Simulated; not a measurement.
# BN+ (doublet): PBE, BLYP, r2SCAN, B97M-V, PBE0, B3LYP, wB97M-V, B2PLYP over vertical gaps between states, def2-QZVPP

Aim: run BN+ (doublet) with these functionals over vertical gaps between states, and hold them against the top wave-function level at the same points.

Computed with an electronic-structure code, Gaussian basis. Level: def2-QZVPP, all electrons in the functionals, frozen cores in the correlation of double hybrids and RPA.

Plan: PBE, BLYP, r2SCAN, B97M-V, PBE0, B3LYP, wB97M-V, B2PLYP, at charge 1, doublet; charge 1, quartet.

## Step 1: The system

The geometry is a PBE0/def2-TZVP stationary point (not a proven minimum).

2 atoms, charge 1, spin multiplicity 2.

Atoms are counted from 1 here; the program's logs count them from 0.

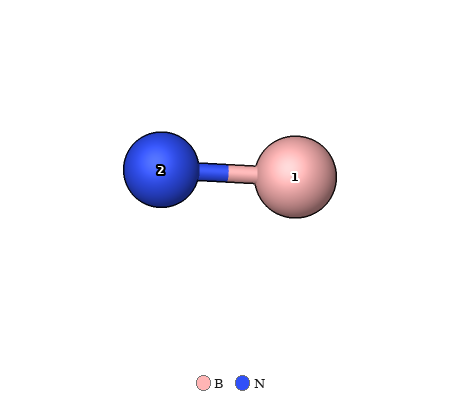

The geometry (boron pink, nitrogen blue); atoms are numbered from 1 in the order of the file.

Coordinates:

```csv
atom,x (Å),y (Å),z (Å)
B1,0.0000,0.0000,0.0000
N2,0.0000,0.0000,1.4419
```

No dispersion term is added; B97M-V, wB97M-V hold VV10 nonlocal correlation. B3LYP takes the VWN-RPA correlation.

The geometry shown and the zero of energy belong to the point charge 1, doublet. The yardstick, UCCSD(T), and other wave-function levels (R restricted, U unrestricted, valence and pair active spaces) come from earlier runs.

## Step 2: PBE, charge 1, doublet

Contents of in.yaml:

```yaml
crystal:
  periodic: [false, false, false]
  atoms:
    - {symbol: B, position_ang: [0.000000, 0.000000, 0.000000]}
    - {symbol: N, position_ang: [0.000000, 0.000000, 1.441900]}
basis:
  gaussian: {orbitals: "def2-QZVPP.json"}
total_charge: 1
magnetization: {spin_polarized: true, initial_magnetization: 1}
hamiltonian: {xc: {name: PBE}}
output: {orbitals: {seedname: orbitals}}
```

On the command line:

```
dft run in.yaml --threads 1 --pin off --events-out ev --progress --plain --max-ram 2393MiB
```

Log:

```text
Functional definition: PBE
  name "PBE"
  cite "Perdew, Burke & Ernzerhof, Phys. Rev. Lett. 77, 3865 (1996) doi:10.1103/PhysRevLett.77.3865"
  parent pbe
  parameter kappa = 0.804
  parameter beta = 0.06672455060314922
  exchange = pbe_x(kappa = kappa, mu = beta*pi^2/3)
  correlation = pbe_c(beta = beta)
364 factors; their error is unknown
mean field evaluation 1: about -2120.9570 eV, gradient 7.2e1 eV
mean field evaluation 2: about -1979.4494 eV, gradient 1.3e2 eV
mean field evaluation 4: about -2129.7008 eV, gradient 5.6e1 eV
mean field evaluation 8: about -2145.9319 eV, gradient 1.4e1 eV
mean field evaluation 16: about -2147.2629 eV, gradient 3.7e-3 eV
mean field evaluation 32: about -2146.3241 eV, gradient 1.2e1 eV
mean field evaluation 64: about -2146.7225 eV, gradient 8.2e0 eV
mean field evaluation 96: about -2146.9881 eV, gradient 9.4e-1 eV
mean field -2147.26288112 eV, -78.9104554140 hartree, gradient 2.5e-6 eV, S^2 1.755390; 9 other end points of the search recorded, 0 dependent functions left out
reference -2147.26291335 eV, -78.9104565985 hartree; 6, 5 occupied and 108, 109 virtual orbitals, 364 factors
Total energy: -2147.26291335 eV, -78.9104565985 hartree
```

Wall time 4.8 s (1 thread of INTEL XEON PLATINUM 8581C at 2.10GHz, shared host).

From the report: ⟨S²⟩ of the determinant 1.755 (pure doublet: 0.75). The determinant is far from a pure spin state, so its energy mixes those of several spin states (harmless only where they are near-degenerate, as at dissociation).

## Step 3: PBE, charge 1, quartet

in.yaml, as its differences from that of step 2:

```diff
@@ -8,3 +8,3 @@
 total_charge: 1
-magnetization: {spin_polarized: true, initial_magnetization: 1}
+magnetization: {spin_polarized: true, initial_magnetization: 3}
 hamiltonian: {xc: {name: PBE}}
```

Launched as before.

Log:

```text
Functional definition: PBE
  name "PBE"
  cite "Perdew, Burke & Ernzerhof, Phys. Rev. Lett. 77, 3865 (1996) doi:10.1103/PhysRevLett.77.3865"
  parent pbe
  parameter kappa = 0.804
  parameter beta = 0.06672455060314922
  exchange = pbe_x(kappa = kappa, mu = beta*pi^2/3)
  correlation = pbe_c(beta = beta)
364 factors; their error is unknown
mean field evaluation 1: about -2139.2906 eV, gradient 4.3e1 eV
mean field evaluation 2: about -2082.5360 eV, gradient 9.1e1 eV
mean field evaluation 4: about -2147.5452 eV, gradient 3.0e0 eV
mean field evaluation 8: about -2147.5884 eV, gradient 2.2e-2 eV
mean field -2147.58839996 eV, -78.9224180109 hartree, gradient 3.1e-5 eV, S^2 3.752610; 0 other end points of the search recorded, 0 dependent functions left out
reference -2147.58843501 eV, -78.9224192988 hartree; 7, 4 occupied and 107, 110 virtual orbitals, 364 factors
Total energy: -2147.58843501 eV, -78.9224192988 hartree
```

It took 0.84 s on 1 thread of INTEL XEON PLATINUM 8581C at 2.10GHz, shared host.

From the report: ⟨S²⟩ of the determinant 3.753 (pure quartet: 3.75).

From charge 1, doublet: -31.4 kJ/mol.

## Step 4: BLYP, charge 1, doublet

in.yaml, as its differences from that of step 3:

```diff
@@ -8,4 +8,3 @@
 total_charge: 1
-magnetization: {spin_polarized: true, initial_magnetization: 3}
-hamiltonian: {xc: {name: PBE}}
-output: {orbitals: {seedname: orbitals}}
+magnetization: {spin_polarized: true, initial_magnetization: 1}
+hamiltonian: {xc: {name: BLYP}}
```

Same command.

Log, shortened:

```text
Functional definition: BLYP
  name "BLYP"
  cite "Becke, Phys. Rev. A 38, 3098 (1988) doi:10.1103/PhysRevA.38.3098"
  cite "Lee, Yang & Parr, Phys. Rev. B 37, 785 (1988) doi:10.1103/PhysRevB.37.785"
[...]
364 factors; their error is unknown
[...]
mean field -2149.88454746 eV, -79.0067998752 hartree, gradient 1.0e-6 eV, S^2 1.754693; 8 other end points of the search recorded, 0 dependent functions left out
reference -2149.88478249 eV, -79.0068085123 hartree; 6, 5 occupied and 108, 109 virtual orbitals, 364 factors
Total energy: -2149.88478249 eV, -79.0068085123 hartree
```

It took 5.5 s on 1 thread of INTEL XEON PLATINUM 8581C at 2.10GHz, shared host.

From the report: ⟨S²⟩ of the determinant 1.755 (pure doublet: 0.75). The determinant is far from a pure spin state, so its energy mixes those of several spin states (harmless only where they are near-degenerate, as at dissociation).

## Step 5: BLYP, charge 1, quartet

in.yaml, as its differences from that of step 4:

```diff
@@ -8,3 +8,3 @@
 total_charge: 1
-magnetization: {spin_polarized: true, initial_magnetization: 1}
+magnetization: {spin_polarized: true, initial_magnetization: 3}
 hamiltonian: {xc: {name: BLYP}}
```

Same command.

Log:

```text
Functional definition: BLYP
  name "BLYP"
  cite "Becke, Phys. Rev. A 38, 3098 (1988) doi:10.1103/PhysRevA.38.3098"
  cite "Lee, Yang & Parr, Phys. Rev. B 37, 785 (1988) doi:10.1103/PhysRevB.37.785"
  parameter beta = 0.0042
  parameter a = 0.04918
  parameter b = 0.132
  parameter c = 0.2533
  parameter d = 0.349
  exchange = b88_x(beta = beta)
  correlation = lyp_c(a = a, b = b, c = c, d = d)
364 factors; their error is unknown
mean field evaluation 1: about -2141.2744 eV, gradient 4.5e1 eV
mean field evaluation 2: about -2082.3394 eV, gradient 9.3e1 eV
mean field evaluation 4: about -2150.1047 eV, gradient 3.2e0 eV
mean field evaluation 8: about -2150.1565 eV, gradient 1.3e-2 eV
mean field -2150.15652609 eV, -79.0167949052 hartree, gradient 3.3e-5 eV, S^2 3.752783; 0 other end points of the search recorded, 0 dependent functions left out
reference -2150.15676455 eV, -79.0168036688 hartree; 7, 4 occupied and 107, 110 virtual orbitals, 364 factors
Total energy: -2150.15676455 eV, -79.0168036688 hartree
```

It took 0.93 s on 1 thread of INTEL XEON PLATINUM 8581C at 2.10GHz, shared host.

From the report: ⟨S²⟩ of the determinant 3.753 (pure quartet: 3.75).

From charge 1, doublet: -26.2 kJ/mol.

## Step 6: r2SCAN, charge 1, doublet

in.yaml, as its differences from that of step 5:

```diff
@@ -8,3 +8,3 @@
 total_charge: 1
-magnetization: {spin_polarized: true, initial_magnetization: 3}
-hamiltonian: {xc: {name: BLYP}}
+magnetization: {spin_polarized: true, initial_magnetization: 1}
+hamiltonian: {xc: {name: r2SCAN}}
```

Launched as before.

Log, shortened:

```text
Functional definition: r2SCAN
  name "r2SCAN"
  cite "Furness, Kaplan, Ning, Perdew & Sun, J. Phys. Chem. Lett. 11, 8208 (2020) doi:10.1021/acs.jpclett.0c02405"
  cite "Furness, Kaplan, Ning, Perdew & Sun, J. Phys. Chem. Lett. 11, 9248 (2020) doi:10.1021/acs.jpclett.0c03077"
  parent r2scan
[...]
364 factors; their error is unknown
[...]
mean field -2149.01006815 eV, -78.9746633530 hartree, gradient 1.2e-5 eV, S^2 1.760564; 8 other end points of the search recorded, 0 dependent functions left out
reference -2149.01007827 eV, -78.9746637251 hartree; 6, 5 occupied and 108, 109 virtual orbitals, 364 factors
Total energy: -2149.01007827 eV, -78.9746637251 hartree
```

Wall time 8.5 s (1 thread of INTEL XEON PLATINUM 8581C at 2.10GHz, shared host).

From the report: ⟨S²⟩ of the determinant 1.761 (pure doublet: 0.75). The determinant is far from a pure spin state, so its energy mixes those of several spin states (harmless only where they are near-degenerate, as at dissociation).

## Step 7: r2SCAN, charge 1, quartet

in.yaml, as its differences from that of step 6:

```diff
@@ -8,3 +8,3 @@
 total_charge: 1
-magnetization: {spin_polarized: true, initial_magnetization: 1}
+magnetization: {spin_polarized: true, initial_magnetization: 3}
 hamiltonian: {xc: {name: r2SCAN}}
```

Same command.

Log:

```text
Functional definition: r2SCAN
  name "r2SCAN"
  cite "Furness, Kaplan, Ning, Perdew & Sun, J. Phys. Chem. Lett. 11, 8208 (2020) doi:10.1021/acs.jpclett.0c02405"
  cite "Furness, Kaplan, Ning, Perdew & Sun, J. Phys. Chem. Lett. 11, 9248 (2020) doi:10.1021/acs.jpclett.0c03077"
  parent r2scan
  parameter k0 = 0.174
  parameter k1 = 0.065
  parameter a1 = 4.9479
  exchange = r2scan_x(k0 = k0, k1 = k1, a1 = a1)
  correlation = r2scan_c
364 factors; their error is unknown
mean field evaluation 1: about -2142.4379 eV, gradient 3.9e1 eV
mean field evaluation 2: about -2098.0486 eV, gradient 8.4e1 eV
mean field evaluation 4: about -2149.3207 eV, gradient 1.7e0 eV
mean field evaluation 8: about -2149.3338 eV, gradient 1.9e-2 eV
mean field evaluation 16: about -2149.3338 eV, gradient 1.2e-5 eV
mean field -2149.33376390 eV, -78.9865589527 hartree, gradient 1.2e-5 eV, S^2 3.755115; 1 other end points of the search recorded, 0 dependent functions left out
reference -2149.33377418 eV, -78.9865593304 hartree; 7, 4 occupied and 107, 110 virtual orbitals, 364 factors
Total energy: -2149.33377418 eV, -78.9865593304 hartree
```

Wall time 1.5 s (1 thread of INTEL XEON PLATINUM 8581C at 2.10GHz, shared host).

From the report: ⟨S²⟩ of the determinant 3.755 (pure quartet: 3.75).

From charge 1, doublet: -31.2 kJ/mol.

## Step 8: B97M-V, charge 1, doublet

in.yaml, as its differences from that of step 7:

```diff
@@ -8,3 +8,3 @@
 total_charge: 1
-magnetization: {spin_polarized: true, initial_magnetization: 3}
-hamiltonian: {xc: {name: r2SCAN}}
+magnetization: {spin_polarized: true, initial_magnetization: 1}
+hamiltonian: {xc: {name: B97M-V}}
```

Launched as before.

Log, shortened:

```text
Functional definition: B97M-V
  name "B97M-V"
  cite "Mardirossian & Head-Gordon, J. Chem. Phys. 142, 074111 (2015) doi:10.1063/1.4907719"
  cite "Becke, J. Chem. Phys. 107, 8554 (1997) doi:10.1063/1.475007"
  cite "Vydrov & Van Voorhis, J. Chem. Phys. 133, 244103 (2010) doi:10.1063/1.3521275"
  # Of w^i u^j: cxij and so on, Table III.
[...]
  gx(w, u) = cx00 + cx01*u + cx02*u^2 + (cx10 + cx11*u)*w
  gss(w, u) = css00 + css02*u^2 + css10*w + (css32*w^3 + css42*w^4)*u^2
  gos(w, u) = cos00 + cos01*u + cos03*u^3 + cos10*w + cos32*w^3*u^2
[...]
      + integral(e_c_pw_mod_opposite_spin*gos(b97_w_opposite, b97_u_opposite)) + vv10(b, c)
364 factors; their error is unknown
[...]
mean field -2150.09332459 eV, -79.0144722930 hartree, gradient 4.3e-6 eV, S^2 1.756603; 8 other end points of the search recorded, 0 dependent functions left out
reference -2150.09336609 eV, -79.0144738182 hartree; 6, 5 occupied and 108, 109 virtual orbitals, 364 factors
Total energy: -2150.09336609 eV, -79.0144738182 hartree
```

It took 16 s on 1 thread of INTEL XEON PLATINUM 8581C at 2.10GHz, shared host.

From the report: ⟨S²⟩ of the determinant 1.757 (pure doublet: 0.75). The determinant is far from a pure spin state, so its energy mixes those of several spin states (harmless only where they are near-degenerate, as at dissociation).

## Step 9: B97M-V, charge 1, quartet

in.yaml, as its differences from that of step 8:

```diff
@@ -8,3 +8,3 @@
 total_charge: 1
-magnetization: {spin_polarized: true, initial_magnetization: 1}
+magnetization: {spin_polarized: true, initial_magnetization: 3}
 hamiltonian: {xc: {name: B97M-V}}
```

Launched as before.

Log, shortened:

```text
Functional definition: B97M-V
  name "B97M-V"
  cite "Mardirossian & Head-Gordon, J. Chem. Phys. 142, 074111 (2015) doi:10.1063/1.4907719"
  cite "Becke, J. Chem. Phys. 107, 8554 (1997) doi:10.1063/1.475007"
  cite "Vydrov & Van Voorhis, J. Chem. Phys. 133, 244103 (2010) doi:10.1063/1.3521275"
  # Of w^i u^j: cxij and so on, Table III.
[...]
  gx(w, u) = cx00 + cx01*u + cx02*u^2 + (cx10 + cx11*u)*w
  gss(w, u) = css00 + css02*u^2 + css10*w + (css32*w^3 + css42*w^4)*u^2
  gos(w, u) = cos00 + cos01*u + cos03*u^3 + cos10*w + cos32*w^3*u^2
[...]
      + integral(e_c_pw_mod_opposite_spin*gos(b97_w_opposite, b97_u_opposite)) + vv10(b, c)
364 factors; their error is unknown
[...]
mean field -2150.56486410 eV, -79.0318010506 hartree, gradient 1.1e-5 eV, S^2 3.755881; 0 other end points of the search recorded, 0 dependent functions left out
reference -2150.56490857 eV, -79.0318026846 hartree; 7, 4 occupied and 107, 110 virtual orbitals, 364 factors
Total energy: -2150.56490857 eV, -79.0318026846 hartree
```

Run time: 1.8 s. Hardware: 1 thread of INTEL XEON PLATINUM 8581C at 2.10GHz, shared host.

From the report: ⟨S²⟩ of the determinant 3.756 (pure quartet: 3.75).

From charge 1, doublet: -45.5 kJ/mol.

## Step 10: PBE0, charge 1, doublet

in.yaml, as its differences from that of step 9:

```diff
@@ -8,3 +8,4 @@
 total_charge: 1
-magnetization: {spin_polarized: true, initial_magnetization: 3}
-hamiltonian: {xc: {name: B97M-V}}
+magnetization: {spin_polarized: true, initial_magnetization: 1}
+hamiltonian: {xc: {name: PBE0}}
+output: {orbitals: {seedname: orbitals}}
```

Launched as before.

Log, shortened:

```text
Functional definition: PBE0
  name "PBE0"
  cite "Adamo & Barone, J. Chem. Phys. 110, 6158 (1999) doi:10.1063/1.478522"
  cite "Perdew, Burke & Ernzerhof, Phys. Rev. Lett. 77, 3865 (1996) doi:10.1103/PhysRevLett.77.3865"
  parent pbe
[...]
364 factors; their error is unknown
[...]
mean field -2147.49343862 eV, -78.9189282460 hartree, gradient 1.8e-5 eV, S^2 1.756837; 6 other end points of the search recorded, 0 dependent functions left out
reference -2147.49346257 eV, -78.9189291260 hartree; 6, 5 occupied and 108, 109 virtual orbitals, 364 factors
Total energy: -2147.49346257 eV, -78.9189291260 hartree
```

It took 4 s on 1 thread of INTEL XEON PLATINUM 8581C at 2.10GHz, shared host.

From the report: ⟨S²⟩ of the determinant 1.757 (pure doublet: 0.75). The determinant is far from a pure spin state, so its energy mixes those of several spin states (harmless only where they are near-degenerate, as at dissociation).

## Step 11: PBE0, charge 1, quartet

in.yaml, as its differences from that of step 10:

```diff
@@ -8,3 +8,3 @@
 total_charge: 1
-magnetization: {spin_polarized: true, initial_magnetization: 1}
+magnetization: {spin_polarized: true, initial_magnetization: 3}
 hamiltonian: {xc: {name: PBE0}}
```

The command is unchanged.

Log:

```text
Functional definition: PBE0
  name "PBE0"
  cite "Adamo & Barone, J. Chem. Phys. 110, 6158 (1999) doi:10.1063/1.478522"
  cite "Perdew, Burke & Ernzerhof, Phys. Rev. Lett. 77, 3865 (1996) doi:10.1103/PhysRevLett.77.3865"
  parent pbe
  parameter a = 0.25
  parameter kappa = 0.804
  parameter beta = 0.06672455060314922
  exchange = (1 - a)*pbe_x(kappa = kappa, mu = beta*pi^2/3) + a*exact_x
  correlation = pbe_c(beta = beta)
364 factors; their error is unknown
mean field evaluation 1: about -2141.6998 eV, gradient 3.7e1 eV
mean field evaluation 2: about -2115.6731 eV, gradient 7.2e1 eV
mean field evaluation 4: about -2147.7905 eV, gradient 1.0e0 eV
mean field evaluation 8: about -2147.7985 eV, gradient 3.0e-2 eV
mean field -2147.79851207 eV, -78.9301394886 hartree, gradient 5.1e-5 eV, S^2 3.753606; 0 other end points of the search recorded, 0 dependent functions left out
reference -2147.79853803 eV, -78.9301404426 hartree; 7, 4 occupied and 107, 110 virtual orbitals, 364 factors
Total energy: -2147.79853803 eV, -78.9301404426 hartree
```

Run time: 0.9 s. Hardware: 1 thread of INTEL XEON PLATINUM 8581C at 2.10GHz, shared host.

From the report: ⟨S²⟩ of the determinant 3.754 (pure quartet: 3.75).

From charge 1, doublet: -29.4 kJ/mol.

## Step 12: B3LYP, charge 1, doublet

in.yaml, as its differences from that of step 11:

```diff
@@ -8,4 +8,3 @@
 total_charge: 1
-magnetization: {spin_polarized: true, initial_magnetization: 3}
-hamiltonian: {xc: {name: PBE0}}
-output: {orbitals: {seedname: orbitals}}
+magnetization: {spin_polarized: true, initial_magnetization: 1}
+hamiltonian: {xc: {name: B3LYP}}
```

The command is unchanged.

Log, shortened:

```text
Functional definition: B3LYP
  name "B3LYP"
  cite "Stephens, Devlin, Chabalowski & Frisch, J. Phys. Chem. 98, 11623 (1994) doi:10.1021/j100096a001"
  cite "Becke, Phys. Rev. A 38, 3098 (1988) doi:10.1103/PhysRevA.38.3098"
  cite "Lee, Yang & Parr, Phys. Rev. B 37, 785 (1988) doi:10.1103/PhysRevB.37.785"
  cite "Vosko, Wilk & Nusair, Can. J. Phys. 58, 1200 (1980) doi:10.1139/p80-159"
[...]
364 factors; their error is unknown
[...]
mean field -2150.26581793 eV, -79.0208113063 hartree, gradient 1.1e-5 eV, S^2 1.755442; 6 other end points of the search recorded, 0 dependent functions left out
reference -2150.26599513 eV, -79.0208178184 hartree; 6, 5 occupied and 108, 109 virtual orbitals, 364 factors
Total energy: -2150.26599513 eV, -79.0208178184 hartree
```

It took 4.5 s on 1 thread of INTEL XEON PLATINUM 8581C at 2.10GHz, shared host.

From the report: ⟨S²⟩ of the determinant 1.755 (pure doublet: 0.75). The determinant is far from a pure spin state, so its energy mixes those of several spin states (harmless only where they are near-degenerate, as at dissociation).

## Step 13: B3LYP, charge 1, quartet

in.yaml, as its differences from that of step 12:

```diff
@@ -8,3 +8,3 @@
 total_charge: 1
-magnetization: {spin_polarized: true, initial_magnetization: 1}
+magnetization: {spin_polarized: true, initial_magnetization: 3}
 hamiltonian: {xc: {name: B3LYP}}
```

Launched as before.

Log:

```text
Functional definition: B3LYP
  name "B3LYP"
  cite "Stephens, Devlin, Chabalowski & Frisch, J. Phys. Chem. 98, 11623 (1994) doi:10.1021/j100096a001"
  cite "Becke, Phys. Rev. A 38, 3098 (1988) doi:10.1103/PhysRevA.38.3098"
  cite "Lee, Yang & Parr, Phys. Rev. B 37, 785 (1988) doi:10.1103/PhysRevB.37.785"
  cite "Vosko, Wilk & Nusair, Can. J. Phys. 58, 1200 (1980) doi:10.1139/p80-159"
  parameter a0 = 0.2
  parameter ax = 0.72
  parameter ac = 0.81
  exchange = (1 - a0 - ax)*slater_x + ax*b88_x + a0*exact_x
  correlation = (1 - ac)*vwn_rpa_c + ac*lyp_c
364 factors; their error is unknown
mean field evaluation 1: about -2143.6031 eV, gradient 4.0e1 eV
mean field evaluation 2: about -2108.1270 eV, gradient 8.0e1 eV
mean field evaluation 4: about -2150.5295 eV, gradient 1.3e0 eV
mean field evaluation 8: about -2150.5386 eV, gradient 1.5e-2 eV
mean field -2150.53860376 eV, -79.0308360007 hartree, gradient 1.4e-5 eV, S^2 3.753597; 0 other end points of the search recorded, 0 dependent functions left out
reference -2150.53878324 eV, -79.0308425964 hartree; 7, 4 occupied and 107, 110 virtual orbitals, 364 factors
Total energy: -2150.53878324 eV, -79.0308425964 hartree
```

Wall time 0.93 s (1 thread of INTEL XEON PLATINUM 8581C at 2.10GHz, shared host).

From the report: ⟨S²⟩ of the determinant 3.754 (pure quartet: 3.75).

From charge 1, doublet: -26.3 kJ/mol.

## Step 14: wB97M-V, charge 1, doublet

in.yaml, as its differences from that of step 13:

```diff
@@ -8,3 +8,4 @@
 total_charge: 1
-magnetization: {spin_polarized: true, initial_magnetization: 3}
-hamiltonian: {xc: {name: B3LYP}}
+magnetization: {spin_polarized: true, initial_magnetization: 1}
+hamiltonian: {xc: {name: wB97M-V}}
+output: {orbitals: {seedname: orbitals}}
```

Launched as before.

Log, shortened:

```text
Functional definition: wB97M-V
  name "wB97M-V"
  cite "Mardirossian & Head-Gordon, J. Chem. Phys. 144, 214110 (2016) doi:10.1063/1.4952647"
  cite "Becke, J. Chem. Phys. 107, 8554 (1997) doi:10.1063/1.475007"
  cite "Vydrov & Van Voorhis, J. Chem. Phys. 133, 244103 (2010) doi:10.1063/1.3521275"
  # Of w^i u^j: cxij and so on, Table III.
[...]
  gx(w, u) = 1 - cx + cx01*u + cx10*w
  gss(w, u) = css00 + css04*u^4 + css10*w + css20*w^2 + css43*w^4*u^3
  gos(w, u) = cos00 + cos10*w + (cos20 + cos21*u)*w^2 + (cos60 + cos61*u)*w^6
[...]
      + integral(e_c_pw_mod_opposite_spin*gos(b97_w_opposite, b97_u_opposite)) + vv10(b, c)
364 factors; their error is unknown
101 factors; integrals over basis functions are off by at most 2.4e-5 eV
[...]
mean field -2149.51877318 eV, -78.9933579183 hartree, gradient 7.3e-6 eV, S^2 1.753223; 5 other end points of the search recorded, 0 dependent functions left out
reference -2149.51880687 eV, -78.9933591562 hartree; 6, 5 occupied and 108, 109 virtual orbitals, 364 factors
Total energy: -2149.51880687 eV, -78.9933591562 hartree
```

Run time: 9 s. Hardware: 1 thread of INTEL XEON PLATINUM 8581C at 2.10GHz, shared host; peak memory 0.25 GiB.

From the report: ⟨S²⟩ of the determinant 1.753 (pure doublet: 0.75). The determinant is far from a pure spin state, so its energy mixes those of several spin states (harmless only where they are near-degenerate, as at dissociation).

[end of part 1 of 2]

Hardware used for the timed runs behind this: one thread of Intel Xeon Platinum 8581C. The machines were shared with other jobs. The program was a development build.
